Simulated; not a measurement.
# Zr_Y in YOF (R-3m): charge-transition levels and formation energies

Wanted: the transition levels of a substitutional impurity in YOF (R-3m), from a cell of 36 host atoms with 1 Y taken out and 1 Zr put in.

Main program and level: unnamed code; place-levels on PBEsol runs: charge-transition levels and formation energies with image-charge correction and potential alignment at the atomic sites.

## Step 1: Starting point

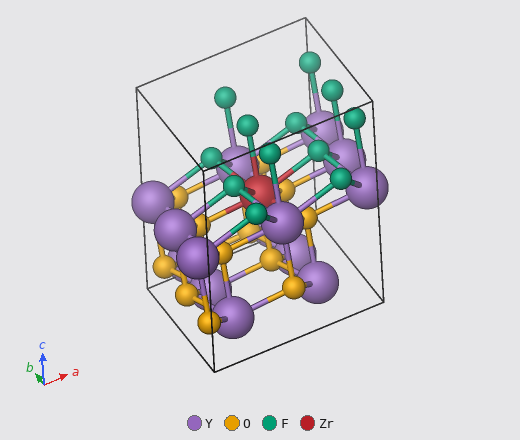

Start, viewed slightly off an axis; yttrium purple, oxygen orange, fluorine teal, zirconium red. Some periodic images of atoms are drawn too.

The cell holds 36 atoms: 11 Y, 12 O, 12 F and 1 Zr. Its edges and angles: a = 7.548 Å, b = 11.323 Å, c = 6.641 Å, α = 73.5°, β = 73.5°, γ = 60.0°. It derives from YOF (space group R-3m). Nearest the centre at fractional (0.629, 0.420, 0.224): Zr25 at 0.00 Å, O28 at 2.25 Å, O10 at 2.25 Å, O22 at 2.25 Å, O27 at 2.25 Å, F11 at 2.42 Å, F23 at 2.42 Å, F5 at 2.42 Å.

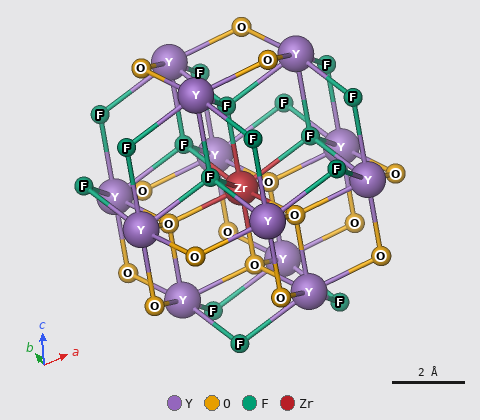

The atoms within 5 Å of the centre.

Structure file:

```xyz
36
Lattice="-3.7742 6.5371 0.0000 -11.3226 0.0000 0.0000 -1.8871 1.0895 6.2730" Properties=species:S:1:pos:R:3 pbc="T T T"
Y    -1.8871    1.0895    1.4039
Y    -5.6613    3.2685    4.8691
O    -3.7742    2.1790    5.4236
O    -3.7742    2.1790    0.8494
F    -5.6613    3.2685    2.4492
F    -1.8871    1.0895    3.8238
Y    -5.6613    1.0895    1.4039
Y    -9.4355    3.2685    4.8691
O    -7.5484    2.1790    5.4236
O    -7.5484    2.1790    0.8494
F    -9.4355    3.2685    2.4492
F    -5.6613    1.0895    3.8238
Y    -9.4355    1.0895    1.4039
Y   -13.2096    3.2685    4.8691
O   -11.3226    2.1790    5.4236
O   -11.3226    2.1790    0.8494
F   -13.2096    3.2685    2.4492
F    -9.4355    1.0895    3.8238
Y    -3.7742    4.3581    1.4039
Y    -7.5484    6.5371    4.8691
O    -5.6613    5.4476    5.4236
O    -5.6613    5.4476    0.8494
F    -7.5484    6.5371    2.4492
F    -3.7742    4.3581    3.8238
Zr   -7.5484    4.3581    1.4039
Y   -11.3226    6.5371    4.8691
O    -9.4355    5.4476    5.4236
O    -9.4355    5.4476    0.8494
F   -11.3226    6.5371    2.4492
F    -7.5484    4.3581    3.8238
Y   -11.3226    4.3581    1.4039
Y   -15.0967    6.5371    4.8691
O   -13.2096    5.4476    5.4236
O   -13.2096    5.4476    0.8494
F   -15.0967    6.5371    2.4492
F   -11.3226    4.3581    3.8238
```

Known beforehand: the electronic dielectric constant, (3.57, 3.57, 3.31), and the static one, (13.25, 13.25, 12.58), computed on the host (DFPT, PBEsol).

The cell's shortest repeat is 6.6 Å.

## Step 2: The runs of each charge state

A transition level is the Fermi level at which two charge states cost the same, so each charge needs its own total energy, at its own relaxed structure.

Each atom starts 0.05 Å or so off its site in a random direction. Forces are taken at one point at (¼, ¼, ¼). The cell holds 1 electron fewer than the neutral one, with a uniform background that keeps it neutral on the whole.

One of the inputs; charge, spin and start change from state to state.

The input, qp1.relax/input.yaml:

```yaml
crystal:
  lattice:
    - [-3.7741852, 6.53708052, 0.0]
    - [-11.32255559, 0.0, 0.0]
    - [-1.8870926, 1.08951342, 6.27299346]
  atoms:
    - { symbol: "Y", position: [0.12936744, 0.08624496, 0.22379538] }
    - { symbol: "Y", position: [0.37063256, 0.24708838, 0.77620462] }
    - { symbol: O, position: [0.1892345, 0.12615633, 0.86459301] }
    - { symbol: O, position: [0.3107655, 0.207177, 0.13540699] }
    - { symbol: F, position: [0.43492758, 0.28995172, 0.3904345] }
    - { symbol: F, position: [0.06507242, 0.04338161, 0.6095655] }
    - { symbol: "Y", position: [0.12936744, 0.41957829, 0.22379538] }
    - { symbol: "Y", position: [0.37063256, 0.58042171, 0.77620462] }
    - { symbol: O, position: [0.1892345, 0.45948967, 0.86459301] }
    - { symbol: O, position: [0.3107655, 0.54051033, 0.13540699] }
    - { symbol: F, position: [0.43492758, 0.62328506, 0.3904345] }
    - { symbol: F, position: [0.06507242, 0.37671494, 0.6095655] }
    - { symbol: "Y", position: [0.12936744, 0.75291162, 0.22379538] }
    - { symbol: "Y", position: [0.37063256, 0.91375504, 0.77620462] }
    - { symbol: O, position: [0.1892345, 0.792823, 0.86459301] }
    - { symbol: O, position: [0.3107655, 0.87384367, 0.13540699] }
    - { symbol: F, position: [0.43492758, 0.95661839, 0.3904345] }
    - { symbol: F, position: [0.06507242, 0.71004828, 0.6095655] }
    - { symbol: "Y", position: [0.62936744, 0.08624496, 0.22379538] }
    - { symbol: "Y", position: [0.87063256, 0.24708838, 0.77620462] }
    - { symbol: O, position: [0.6892345, 0.12615633, 0.86459301] }
    - { symbol: O, position: [0.8107655, 0.207177, 0.13540699] }
    - { symbol: F, position: [0.93492758, 0.28995172, 0.3904345] }
    - { symbol: F, position: [0.56507242, 0.04338161, 0.6095655] }
    - { symbol: Zr, position: [0.62936744, 0.41957829, 0.22379538] }
    - { symbol: "Y", position: [0.87063256, 0.58042171, 0.77620462] }
    - { symbol: O, position: [0.6892345, 0.45948967, 0.86459301] }
    - { symbol: O, position: [0.8107655, 0.54051033, 0.13540699] }
    - { symbol: F, position: [0.93492758, 0.62328506, 0.3904345] }
    - { symbol: F, position: [0.56507242, 0.37671494, 0.6095655] }
    - { symbol: "Y", position: [0.62936744, 0.75291162, 0.22379538] }
    - { symbol: "Y", position: [0.87063256, 0.91375504, 0.77620462] }
    - { symbol: O, position: [0.6892345, 0.792823, 0.86459301] }
    - { symbol: O, position: [0.8107655, 0.87384367, 0.13540699] }
    - { symbol: F, position: [0.93492758, 0.95661839, 0.3904345] }
    - { symbol: F, position: [0.56507242, 0.71004828, 0.6095655] }
  host:
    repeats: [2, 3, 1]
    atoms:
      - { symbol: "Y", position: [0.25873487, 0.25873487, 0.22379538] }
      - { symbol: "Y", position: [0.74126513, 0.74126513, 0.77620462] }
      - { symbol: O, position: [0.378469, 0.378469, 0.86459301] }
      - { symbol: O, position: [0.621531, 0.621531, 0.13540699] }
      - { symbol: F, position: [0.86985517, 0.86985517, 0.3904345] }
      - { symbol: F, position: [0.13014483, 0.13014483, 0.6095655] }
total_charge: 1
basis:
  ecutwfc: 420
  xc_grid: 2
hamiltonian:
  xc: pbesol
kpoints:
  mp_grid: { grid: [1, 1, 1], shift: [0.25, 0.25, 0.25] }
scf:
  occupations: { method: fixed }
  max_iter: 100
output:
  forces: true
  charged_corrections:
    epsilon: [3.57, 3.57, 3.31]
    static_epsilon: [13.25, 13.25, 12.58]
    defect_position: [0.629214, 0.419476, 0.224714]
relax:
  f_tol: 0.02
  max_steps: 80
  random_displacement: { amplitude: 0.05, seed: 9599 }
checkpoint:
  write: "../qp1.relax.run"
  compress: false
  write_wavefunctions: true
  write_every: 100000
```

The run is started by

```
$ dft run input.yaml --threads 2 --pin off --max-ram 3768MiB --backend cpu --events-out ev --progress --plain --runs-dir out
```

The run of this state that the levels use, under PBEsol:

The input, qp1.point/input.yaml:

```yaml
crystal:
  checkpoint: "../qp1.relax.run"
  host: checkpoint
total_charge: 1
basis:
  ecutwfc: 420
  xc_grid: 2
hamiltonian:
  xc: pbesol
kpoints:
  mp_grid: { grid: [1, 1, 1], shift: [0.25, 0.25, 0.25] }
scf:
  occupations: { method: fixed }
  max_iter: 100
output:
  forces: true
  eigenvalues: true
  charged_corrections:
    epsilon: [3.57, 3.57, 3.31]
    static_epsilon: [13.25, 13.25, 12.58]
    defect_position: [0.629214, 0.419476, 0.224714]
  eigenstates: { localisation: true }
  populations: true
  band_densities: [{ bands: [v1, v1] }, { bands: [c1, c1] }]
  write_density: true
  write_potential: true
  volumetric_format: npy
checkpoint:
  read: "../qp1.relax.run"
  write: "../qp1.point.run"
  compress: false
  write_wavefunctions: false
  write_every: 100000
```

Relaxations under PBEsol at one point at (¼, ¼, ¼); times on 2 threads of Arm Neoverse V2, shared host:

| charge | moment (μB) | occupations | outcome | steps | largest displacement against the far atoms (Å) | time |
| --- | --- | --- | --- | --- | --- | --- |
| 0 | 1 | fixed | converged | 9 | 0.18 | 2.3 min |
| +1 | 0 | fixed | converged | 8 | 0.17 | 50 s |

Single points under PBEsol at one point at (¼, ¼, ¼); times on 2 threads of Arm Neoverse V2, shared host:

| charge | moment (μB) | occupations | outcome | time |
| --- | --- | --- | --- | --- |
| 0 | 1 | fixed | converged | 22 s |
| +1 | 0 | fixed | converged | 7.1 s |

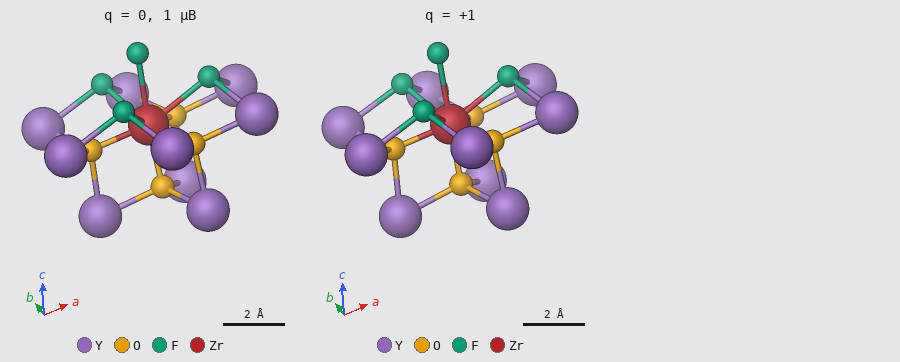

The structures near the centre after relaxation with PBEsol, by charge.

Distances (Å) from Zr25 to the nearest atoms after relaxation with PBEsol:

| charge | moment (μB) | 1. | 2. | 3. | 4. | 5. | 6. |
| --- | --- | --- | --- | --- | --- | --- | --- |
| 0 | 1 | O 2.10 | O 2.10 | O 2.13 | O 2.19 | F 2.35 | F 2.50 |
| +1 | 0 | O 2.05 | O 2.06 | O 2.06 | O 2.08 | F 2.45 | F 2.46 |

## Step 3: Placing the levels, PBEsol

A charged cell interacts with its images and the background, and its potential has another zero than the host's. place-levels removes the first by a point-charge model, screened by the static dielectric constant since the ions have relaxed around the charge, and the second by comparing potentials at atoms far from the defect.

The host is a run of the defect-free crystal in the same cutoffs, grids and k-points, so that basis and sampling errors cancel in part in the differences. The host is run in a cell of 18 atoms on a matching mesh. Its band edges are searched through the zone by a band path, so the gap is smaller than, or equal to, that on the mesh. Chemical potentials are energies per atom of Y (hcp) and Zr (hcp), run with the same functional and cutoff.

The input, levels.point.yaml:

```yaml
host:
  run: host.point.run
states: [q0_M1.point.run, qp1.point.run]
geometry_from:
  q0_M1.point.run: q0_M1.relax.run
  qp1.point.run: qp1.relax.run
  host.point.run: host.relax.run
chemical_potentials:
  "Y":
    energy: -3795.069672
    dataset: <sha256 of the dataset>
  Zr:
    energy: -4128.634896
    dataset: "<sha256 of the dataset>"
```

The run is started by

```
$ dft place-levels levels.point.yaml -- --threads 2 --pin off --max-ram 3768MiB
```

Numbers of over 12 decimals in the logs are rounded to 6 here.

What it wrote:

```text
(+1/0) 4.518 eV above the valence edge, 0.437 eV under the conduction edge
formation energy of charge +1: -1.778 eV with the Fermi level at the valence edge
formation energy of charge 0: +2.740 eV with the Fermi level at the valence edge
  edges by pbesol, gap 4.955 eV; the host is sampled to repeats of 8.52 Å
  the defect's cells are sampled to repeats of 8.52 Å, like sampling
  charge +1: -62297.5943 eV with its correction of +0.153 eV, at epsilon [13.25, 13.25, 12.58], aligned at sites: -0.0424 eV, mean over 27 atomic sites at or beyond 3.32 Å from the host's site at [0.6294, 0.4196, 0.2238] by the defect at [0.6292, 0.4195, [...]
  charge 0: +0.000 eV for its dipole among its images, +0.000 omitted
  of states[1] (qp1.point.run): how wide its charge is, is not read beside other atoms or cores, and a band state would take no correction. [...]
  of states[0] (q0_M1.point.run): its alignment with the host at atomic sites is doubtful: the mean over the far sites moves by -0.0554 eV from their farther parts to their nearer, more than 0.05 eV. [...]
```

Wall time 0.11 s (2 threads of Arm Neoverse V2, shared host).

Under PBEsol the gap is 4.95 eV, (+1/0) 4.52 eV.

Levels between the charges placed, in eV above the valence top:

|  | gap (eV) | (+1/0) |
| --- | --- | --- |
| PBEsol | 4.95 | 4.52 |

Corrections by state:

| charge | moment (μB) | image terms and alignment (eV) | band filling (eV) | ε used | over the lowest of its charge, as the program ranks them, band filling apart (eV) |
| --- | --- | --- | --- | --- | --- |
| +1 | 0.0 | 0.153 | - | principal values (12.58, 13.25, 13.25) | 0.000 |
| 0 | 1.0 | 0.000 | - | - | 0.000 |

From the program's caveats on the states, each cut to its opening words:

- charge +1: how wide its charge is, is not read beside other atoms or cores, and a band state would take no correction
- charge +1: its displacements don't fall off away from the defect: farther atoms stand 0.041 Å off the host's places
- charge 0 (1 μB): its alignment with the host at atomic sites is doubtful: the mean over the far sites moves by -0.0554 eV from their farther parts to their nearer, more than [...]
- charge 0 (1 μB): its displacements don't fall off away from the defect: farther atoms stand 0.027 Å off the host's places

Chemical potentials of the elements' reference phases, run alike. Formation energies (elemental references), with the Fermi level at the valence top and at the conduction bottom (gap 4.95 eV):

| charge | at valence top (eV) | at conduction bottom (eV) | correction included (eV) |
| --- | --- | --- | --- |
| +1 | -1.78 | 3.18 | 0.15 |
| 0 | 2.74 | 2.74 | 0.00 |

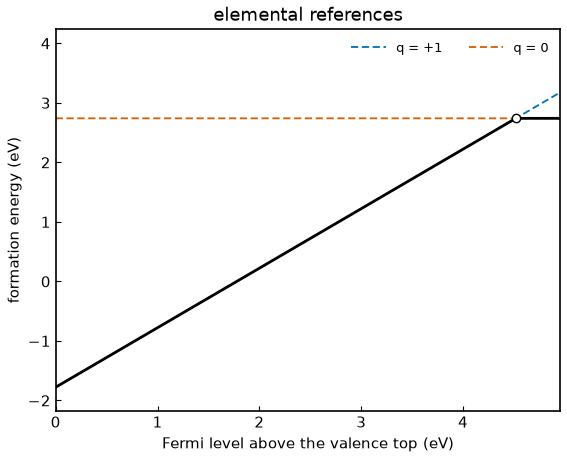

Formation energy against Fermi level; the thick line follows the lowest charge state and circles mark the transition levels.

The charge transition levels (eV, zero at the valence-band top of the host):

|  | conduction bottom | valence top |
| --- | --- | --- |
| Zr_Y | 4.95 | 0.00 |

|  | level | energy (eV) |
| --- | --- | --- |
| Zr_Y | (+1/0) | 4.52 |

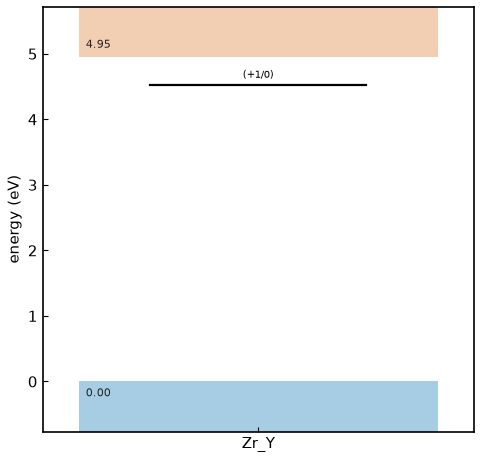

Charge transition levels. Shaded: valence and conduction bands.

## Step 4: Placing the levels, LDA

LDA on the same structure is run to see how far the result rests on the functional, though not on the errors that semilocal functionals share.

The input, qp1.lda/input.yaml:

```yaml
crystal:
  checkpoint: "../qp1.relax.run"
  host: checkpoint
total_charge: 1
basis:
  ecutwfc: 420
  xc_grid: 2
hamiltonian:
  xc: lda
kpoints:
  mp_grid: { grid: [1, 1, 1], shift: [0.25, 0.25, 0.25] }
scf:
  occupations: { method: fermi_dirac, width: 0.01 }
  max_iter: 100
output:
  forces: true
  eigenvalues: true
  charged_corrections:
    epsilon: [3.57, 3.57, 3.31]
    static_epsilon: [13.25, 13.25, 12.58]
    defect_position: [0.629214, 0.419476, 0.224714]
checkpoint:
  write: "../qp1.lda.run"
  compress: false
  write_wavefunctions: false
  write_every: 100000
```

Elapsed: 9.7 s, on 2 threads; peak memory 0.76 GiB.

The input, levels.lda.yaml:

```yaml
host:
  run: host.lda.run
states: [q0_M1.lda.run, qp1.lda.run]
geometry_from:
  q0_M1.lda.run: q0_M1.relax.run
  qp1.lda.run: qp1.relax.run
  host.lda.run: host.relax.run
chemical_potentials:
  "Y":
    energy: -3745.553766
    dataset: <sha256 of the dataset>
  Zr:
    energy: -4077.462839
    dataset: "<sha256 of the dataset>"
```

The run is started by

```
$ dft place-levels levels.lda.yaml -- --threads 2 --pin off --max-ram 3768MiB
```

What it wrote:

```text
(+1/0) 4.578 eV above the valence edge, 0.325 eV under the conduction edge
formation energy of charge +1: -1.701 eV with the Fermi level at the valence edge
formation energy of charge 0: +2.877 eV with the Fermi level at the valence edge
  edges by lda, gap 4.902 eV; the host is sampled to repeats of 8.52 Å
[... the lines on each state left out ...]
```

Elapsed: 0.1 s, on 2 threads.

Under LDA the gap is 4.90 eV, (+1/0) 4.58 eV; the stage before (PBEsol) gave a gap of 4.95 eV and levels within 0.06 eV of these.

## Step 5: What a wrong or other choice does

The levels are placed again with one choice changed, to see how much they rest on it.

levels.try0.yaml is levels.point.yaml with these lines changed:

```diff
+epsilon: [3.57, 3.57, 3.31]
+static_epsilon: [3.57, 3.57, 3.31]
```

The run is started by

```
$ dft place-levels levels.try0.yaml -- --threads 2 --pin off --max-ram 3768MiB
```

What it wrote:

```text
(+1/0) 4.157 eV above the valence edge, 0.798 eV under the conduction edge
formation energy of charge +1: -1.417 eV with the Fermi level at the valence edge
formation energy of charge 0: +2.740 eV with the Fermi level at the valence edge
  edges by pbesol, gap 4.955 eV; the host is sampled to repeats of 8.52 Å
[... the lines on each state left out ...]
```

Elapsed: 0.11 s, on 2 threads of Arm Neoverse V2, shared host.

The change: the electronic dielectric constant for relaxed ions.

Levels in eV above the valence top; the changed ones are not the defect's:

|  | gap (eV) | (+1/0) |
| --- | --- | --- |
| changed | 4.95 | 4.16 |
| as set up | 4.95 | 4.52 |

The largest shift is 0.36 eV.

## Step 6: The ladder

Levels between neighbouring charges, in eV above each run's own valence top:

|  | gap (eV) | (+1/0) | CPU time a state at this stage (restarts are quicker than cold starts) |
| --- | --- | --- | --- |
| PBEsol, (¼, ¼, ¼) | 4.95 | 4.52 | 29 s |
| LDA on PBEsol structures, (¼, ¼, ¼) | 4.90 | 4.58 | 40 s |

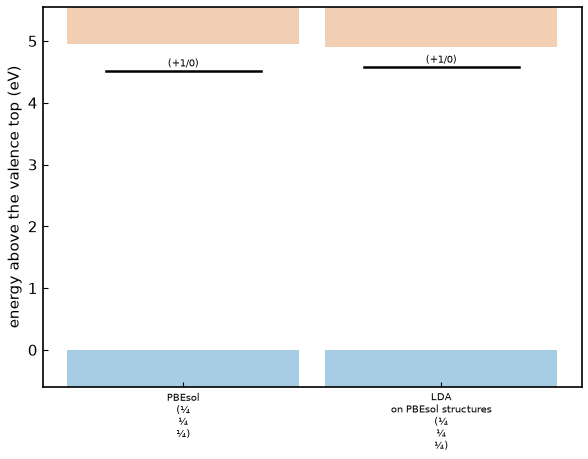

Levels between stable charges at each rung, each against its own band edges (shaded).

## Step 7: Results

```json
{"gap of the host": "4.95 eV (PBEsol)", "level (plus 1/0)": "4.52 eV above the valence top", "lowest of the charges placed, just above the valence top (0.02 eV)": "+1", "lowest of the charges placed, just below the conduction bottom (0.02 eV)": "0", "lowest formation energy at mid-gap of the charges run, elemental references": "0.70 eV"}
```

**Reading.** Of the charges placed (0 and +1), the lowest changes at 4.52 eV (+1/0) above the valence top, in a gap of 4.95 eV. Charges above +1 and below 0 were not placed, so these runs say nothing of levels that involve them. States placed: +1 at 0 μB; 0 at 1 μB. Other spin states or structures, where not listed, weren't placed. Zr is taken at its element; compounds, which aren't counted here, bound the chemical potentials and would shift these formation energies. The program doubts the alignment of potentials for at least one state, a sign that the cell is small. Keep in mind: one k-point off the zone centre stands for the whole zone; the images are only 6.6 Å apart; PBEsol makes the gap too small and tends to spread out bound carriers; where a gas molecule sets a chemical potential or the host's formation energy, its binding is uncorrected.

[Logs are printed without paths, hosts, clocks, repeated set-up lines and the standing remarks that a program may print on its own settings, such as how far it seeks lower states.]

[Hosts, paths, dates, database ids (printed as entryN), source tags and the programs' standing remarks are cut or masked in the printed files.]

[Where a table of states has a column of steps, it counts the stored structures, which are thinned; the runs took as many ionic steps or more.]

[A defect's name tells the site on which it was built; relaxed atoms can leave that site.]

[For some hosts the program warned that the k-mesh of the response run may be too coarse for force constants and the static dielectric constant; such warnings are not shown here.]
